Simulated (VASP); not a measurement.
# ZrS₂: density of states

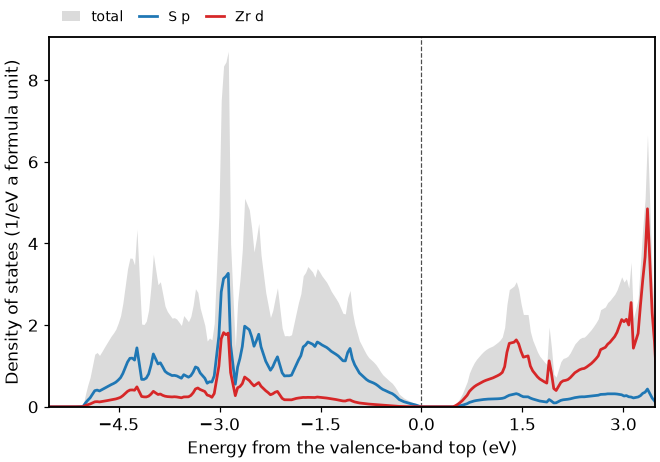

ZrS₂ in the trigonal space group P3̄m1, with a = 3.597 Å and c = 5.638 Å. An LDA calculation by VASP (11 × 11 × 6 k-points). The cell was relaxed with LDA. Zero is the top of the valence band.

Between 0 and 0.48 eV the mesh has no states: that is the gap. A run along a band path gives 0.44 eV. From about −5.0 eV up to zero the filled states follow one another without a break and hold 12 electrons a formula unit; taken together they are mainly S p (about 40 %). The run's other 12 electrons a formula unit lie deeper. In the first eV above the gap the states are mainly Zr d (about 50 %). LDA as a rule gives too small a gap, so the measured one is probably larger. Shares are parts of the total, and like the curves by orbital they count only what lies inside spheres round the atoms.

The run (VASP, SCF and DOS, LDA, ZrS2, 3 atoms, k-mesh 11×11×6, cutoff 400 eV) took 48 s on 2 MPI ranks of Intel Xeon Platinum 8488C (Sapphire Rapids), shared host.
